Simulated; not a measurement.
**MoSi₂: geometry relaxation (part 1 of 2)**

- system: MoSi₂ (I4/mmm, 3 atoms in the cell)
- method: DFT LDA, scalar-relativistic, plane waves, PAW, no spin polarisation

The structure derives from an entry of the Crystallography Open Database. It belongs to a series of runs on one base structure; here: relaxed at 15 GPa.

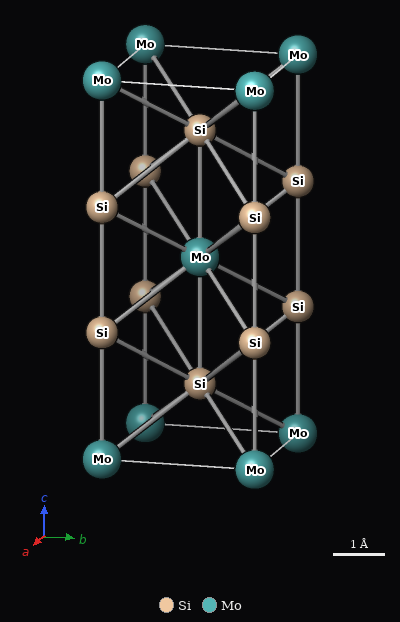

**Figure 1.** The input geometry (ball-and-stick view of the cell 2 times as large as that of the calculation, set on its symmetry axes, seen slightly off an axis).

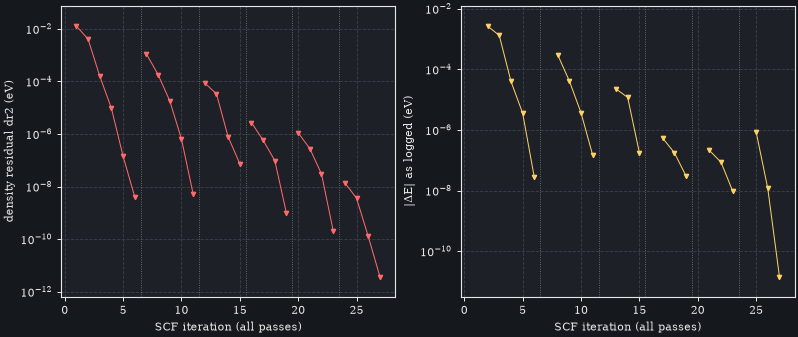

**Figure 2.** Convergence of the self-consistent field: density residual dr2 and size of the energy change against the SCF iteration. The dotted lines part the SCF passes of the relaxation: geometry steps, rejected trials and re-solves on a re-selected basis. The 6 passes take 4 to 6 iterations each, 27 in all.

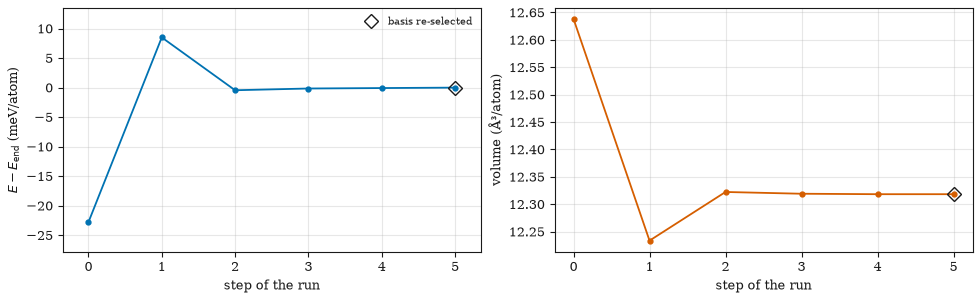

**Figure 3.** Progress of the relaxation, step by step (the first geometry is step 0 here and step 1 in the log).

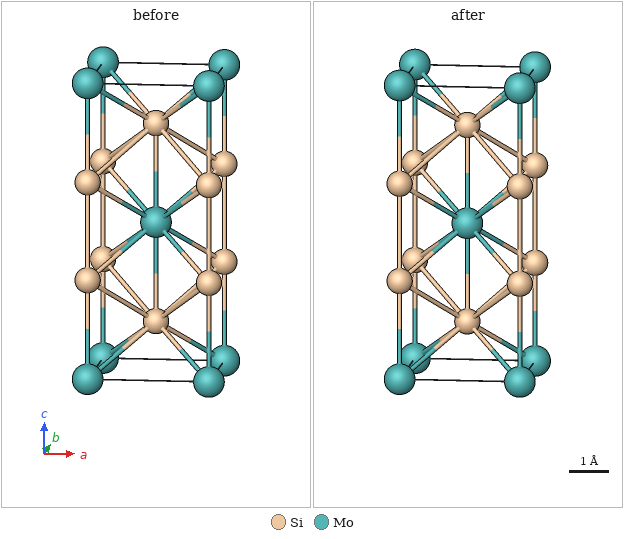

**Figure 4.** Before (left) and after (right) the relaxation, at one scale (ball-and-stick view of the cell 2 times as large as that of the calculation, set on its symmetry axes, seen at an oblique angle). No atom moves by more than 0.005 Å relative to the cell. Cell: a = b 3.137 → 3.108 Å (−0.9 %), c 7.708 → 7.651 Å (−0.7 %). Volume −2.5 %. Among the contacts that change: Si1–Si2 2.573 → 2.548 Å, Si1–Mo3 2.579 → 2.558 Å. The space group stays I4/mmm (No. 139). After 4 geometry steps the energy has risen by 22.7 meV per atom. With the target pressure of 15 GPa, the enthalpy E + pV changes by −7.2 meV per atom. Largest force component: 0.00017 eV/Å at the start, 0.00027 eV/Å at the end. The pressure goes from 7.99 to 14.99 GPa. A last SCF at the same geometry on a re-selected plane-wave basis shifts the energy by +0.1 meV per atom. (Atoms are counted from 1 in the order of the input.)

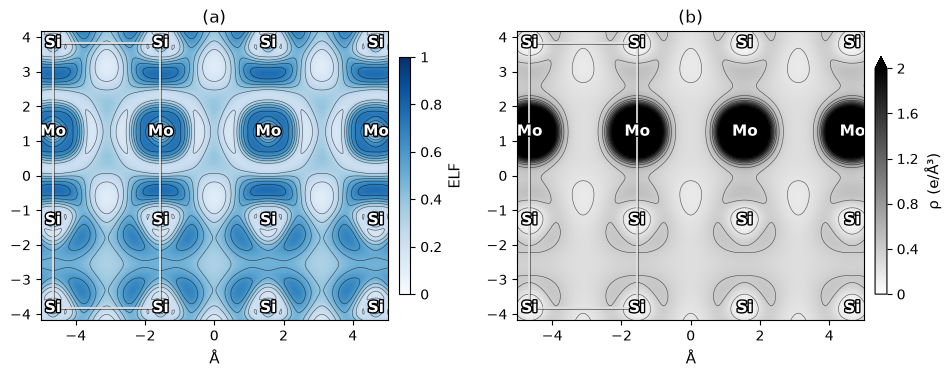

**Figure 5.** (a) electron localisation function; (b) valence pseudo-density on the (010) plane of the conventional cell. Atoms in the plane: Si and Mo. Si–Si (2.54 Å): the density is about 0.36 e/Å³ at the midpoint, a local maximum along the line; the ELF is about 0.50 at the midpoint. Si–Mo (2.56 Å): ρ at the midpoint is about 0.44 e/Å³; the ELF is about 0.40 at the midpoint. Away from the nuclei the density in this plane falls to 0.17 e/Å³ at its lowest. The strong features right at Mo lie inside the PAW spheres (semicore, d or f shells) and say nothing about bonding. In a PAW calculation such maps are meaningful between the atoms, not at the nuclei.

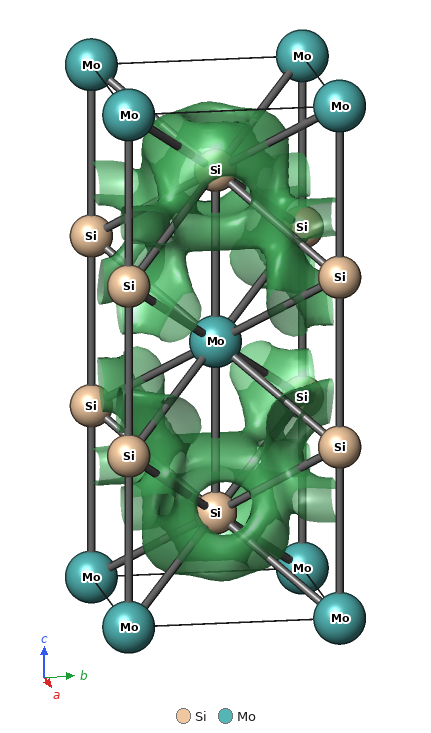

**Figure 6.** Isosurface of the electron localisation function at 0.6 (green), seen slightly off an axis. Only the valence region is drawn (cores and ρ < 0.01 e/Å³ removed). Sticks mark near contacts. The outline is the cell set on symmetry axes. Along the contacts the grid gives the following. Si–Si (2.54 Å): the ELF is about 0.50 at the midpoint. Si–Mo (2.54 Å): the ELF is about 0.40 at the midpoint.

These pictures come from the run below.

**Input**
```yaml
crystal:
  lattice:
    - [-1.5683060452, 1.5683060452, 3.8537693459]
    - [1.5683060452, -1.5683060452, 3.8537693459]
    - [1.5683060452, 1.5683060452, -3.8537693459]
  atoms:
    - { symbol: Si, position: [0.334654276, 0.334654276, 0.0] }
    - { symbol: Si, position: [0.665345724, 0.665345724, 0.0] }
    - { symbol: Mo, position: [0.0, 0.0, 0.0] }
basis:
  ecutwfc: 420
kpoints:
  mp_grid: { grid: [18, 18, 18] }
hamiltonian:
  xc: lda
scf:
  occupations: { method: fermi_dirac, width: 0.15 }
output:
  forces: true
  stress: true
  eigenvalues: true
  write_density: true
  write_potential: true
  elf: true
  volumetric_format: npy
relax:
  adjacent_minimum: "off"
  f_tol: 0.001
  max_steps: 60
  cell: { stress_tol: 0.02, p_target: 15.0 }
```

Launch command:
```bash
dft run input.yaml --threads 1 --pin off --max-ram 3072MiB --backend cpu --events-out ev --progress --plain --runs-dir out
```

**What the program printed**
```
Engine: dft, x86_64-unknown-linux-gnu
Pseudopotentials: kind: paw
Pseudopotential: Si, paw, valence charge 4, recommended cutoff 420 eV (normal), Si.paw
Pseudopotential: Mo, paw, valence charge 14, recommended cutoff 420 eV (normal), Mo.paw
Functional definition: SPW92
  exchange = slater_x
  correlation = pw_c
Crystal: 3 atoms, lattice volume = 37.915 Å³
Basis set: ecut = 420 eV, 761 PW (Γ)
Bands: 15, of which v1, the nominal top of the filled ones, is band 11 counted from 1 (10 counted from 0)
Symmetry: 16 space group operations
Space group: I4/mmm (ITA 139), of the structure as read, at distance tolerance 3.4e-5 Å
k-points: 480 of 5832
Non-local potential: Si, projectors of the file, l = 0: 2, l = 1: 2, l = 2: 2
Non-local potential: Mo, projectors of the file, l = 0: 3, l = 1: 2, l = 2: 2, l = 3: 1
PAW form: soft (Blöchl's): semilocal exchange-correlation on the pseudo side does not see the compensation charge
PAW frozen core: Si, regenerated for the run's functional, and the local potential with it (the file was generated under x = pbe(κ = 0.804, μ = 0.2195149727645171), c = pbe(β = 0.06672455060314922))
PAW frozen core: Mo, regenerated for the run's functional, and the local potential with it (the file was generated under x = pbe(κ = 0.804, μ = 0.2195149727645171), c = pbe(β = 0.06672455060314922))
PAW one-centre angular grid: Si, 110 points (default); XC on 64 Gauss nodes
PAW one-centre angular grid: Mo, 590 points (default); XC on 64 Gauss nodes
Initial density: superposition of atomic densities (neutral atoms: chi_scale 0, normalization atom), corrected by the library's trained network
Initial wavefunctions: pseudopotential atomic-orbital guess
Functional: x = slater, c = lda
SCF iter   1: F=—  HF=-6061.908582 eV  |F-HF|=—  |Δ(HF+E_count)|=         —  Δρ=7.24e-3  dr2=1.27e-2  ethr=1.77e-3  ⟨swp⟩=5.0  Hψ=40547  notcnv=0
preconditioner: auto → Kerker (q_TF=auto, 2.492 Å⁻¹)  [metal: Δε(μ)=0.022 eV  Ē_g=8.091 eV  σ=0.150 eV  W_gap=0.04  n_scr=10 (ndim 8)  ℏωp=22.6 eV  f_vac=0.000  D(μ)=0.31/eV (n_scr^D=0)]
SCF iter   2: F=—  HF=-6061.905913 eV  |F-HF|=—  |Δ(HF+E_count)|=   2.67e-3  Δρ=4.01e-3  dr2=4.06e-3  ethr=5.76e-5  ⟨swp⟩=1.0  Hψ=11045  notcnv=0
SCF iter   3: F=—  HF=-6061.904601 eV  |F-HF|=—  |Δ(HF+E_count)|=   1.31e-3  Δρ=5.74e-4  dr2=1.60e-4  ethr=1.84e-5  ⟨swp⟩=2.8  Hψ=12783  notcnv=0
SCF iter   4: F=—  HF=-6061.904561 eV  |F-HF|=—  |Δ(HF+E_count)|=   4.01e-5  Δρ=2.03e-4  dr2=9.51e-6  ethr=7.26e-7  ⟨swp⟩=2.6  Hψ=10344  notcnv=0
SCF iter   5: F=—  HF=-6061.904558 eV  |F-HF|=—  |Δ(HF+E_count)|=   3.59e-6  Δρ=2.02e-5  dr2=1.43e-7  ethr=4.32e-8  ⟨swp⟩=2.2  Hψ=10207  notcnv=0
SCF iter   6: F=-6061.904557 eV  HF=-6061.904557 eV  |F-HF|=1.24e-9  |Δ(HF+E_count)|=   2.74e-8  Δρ=4.55e-6  dr2=4.05e-9  ethr=4.55e-10  ⟨swp⟩=8.3  Hψ=45825  notcnv=0
SCF 1 converged in 6 iterations: F = -6061.904557 eV  dr2 = 4.05e-9
  greatest PAW one-centre occupation: 0.999 electrons in one spin orbital (limit 2), on the Mo atom at site 2 (counted from 0), in its partial waves of l = 0
relax step   1: F+E_penalty+E_count = -6061.90455748 eV  Δ(F+E_penalty+E_count) = +0.000e0 eV  max|allowed force component| = 1.716e-4 eV/Å  Δτ_max = 0.0000 Å  P = +7.991 GPa  Ω = 37.915 Å³  (6 SCF iters, dr2 threshold 1.00e-7 eV, accepted)
Crystal: 3 atoms, lattice volume = 36.701 Å³
Initial density: handed on by an earlier stage of this run
Initial wavefunctions: those handed on with the density
iter 1 solved again at ethr=5.51e-6 eV; its pass at ethr=3.10e-3 eV (dr2=1.21e-3 eV) is discarded
SCF iter   1: F=—  HF=-6061.811034 eV  |F-HF|=—  |Δ(HF+E_count)|=         —  Δρ=1.89e-3  dr2=1.11e-3  ethr=5.51e-6  ⟨swp⟩=1.0  Hψ=44531  notcnv=0
preconditioner: auto → Kerker (q_TF=auto, 2.505 Å⁻¹)  [metal: Δε(μ)=0.043 eV  Ē_g=8.318 eV  σ=0.150 eV  W_gap=0.07  n_scr=10 (ndim 8)  ℏωp=22.9 eV  f_vac=0.000  D(μ)=0.29/eV (n_scr^D=0)]
SCF iter   2: F=—  HF=-6061.810730 eV  |F-HF|=—  |Δ(HF+E_count)|=   3.04e-4  Δρ=1.01e-3  dr2=1.81e-4  ethr=5.04e-6  ⟨swp⟩=2.2  Hψ=8911  notcnv=0
SCF iter   3: F=—  HF=-6061.810688 eV  |F-HF|=—  |Δ(HF+E_count)|=   4.14e-5  Δρ=2.84e-4  dr2=1.82e-5  ethr=8.24e-7  ⟨swp⟩=2.0  Hψ=10882  notcnv=0
SCF iter   4: F=—  HF=-6061.810685 eV  |F-HF|=—  |Δ(HF+E_count)|=   3.71e-6  Δρ=4.70e-5  dr2=6.49e-7  ethr=8.29e-8  ⟨swp⟩=2.1  Hψ=9913  notcnv=0
SCF iter   5: F=-6061.810685 eV  HF=-6061.810685 eV  |F-HF|=2.62e-9  |Δ(HF+E_count)|=   1.48e-7  Δρ=4.77e-6  dr2=5.31e-9  ethr=1.36e-9  ⟨swp⟩=8.9  Hψ=48142  notcnv=0
SCF 2 converged in 5 iterations: F = -6061.810685 eV  dr2 = 5.31e-9
relax step   2: F+E_penalty+E_count = -6061.81068462 eV  Δ(F+E_penalty+E_count) = +9.387e-2 eV  max|allowed force component| = 6.161e-2 eV/Å  Δτ_max = 0.0008 Å  P = +17.017 GPa  Ω = 36.701 Å³  energy of the carried Pulay correction = +3.239e-4 eV  (5 SCF iters, dr2 threshold 3.00e-7 eV, accepted)
Crystal: 3 atoms, lattice volume = 36.967 Å³
iter 1 solved again at ethr=3.11e-7 eV; its pass at ethr=3.10e-3 eV (dr2=6.84e-5 eV) is discarded
SCF iter   1: F=—  HF=-6061.837561 eV  |F-HF|=—  |Δ(HF+E_count)|=         —  Δρ=4.90e-4  dr2=8.64e-5  ethr=3.11e-7  ⟨swp⟩=3.1  Hψ=49096  notcnv=0
preconditioner: auto → Kerker (q_TF=auto, 2.502 Å⁻¹)  [metal: Δε(μ)=0.042 eV  Ē_g=8.265 eV  σ=0.150 eV  W_gap=0.07  n_scr=10 (ndim 8)  ℏωp=22.9 eV  f_vac=0.000  D(μ)=0.29/eV (n_scr^D=0)]
SCF iter   2: F=—  HF=-6061.837538 eV  |F-HF|=—  |Δ(HF+E_count)|=   2.26e-5  Δρ=2.84e-4  dr2=3.37e-5  ethr=3.11e-7  ⟨swp⟩=1.0  Hψ=7255  notcnv=0
SCF iter   3: F=—  HF=-6061.837526 eV  |F-HF|=—  |Δ(HF+E_count)|=   1.18e-5  Δρ=4.23e-5  dr2=7.78e-7  ethr=1.53e-7  ⟨swp⟩=2.1  Hψ=10205  notcnv=0
SCF iter   4: F=-6061.837526 eV  HF=-6061.837526 eV  |F-HF|=5.53e-8  |Δ(HF+E_count)|=   1.78e-7  Δρ=1.19e-5  dr2=7.39e-8  ethr=1.36e-9  ⟨swp⟩=9.1  Hψ=51165  notcnv=0
SCF 3 converged in 4 iterations: F = -6061.837526 eV  dr2 = 7.39e-8
```

Run time: the LDA cell relaxation behind this (3 atoms in its input) needed 2.1 min of wall time on one thread of Intel Xeon Platinum 8175M (Skylake/Cascade Lake), with a peak memory of 0.65 GiB. The host was shared, so the time is rough. The program was a development build.
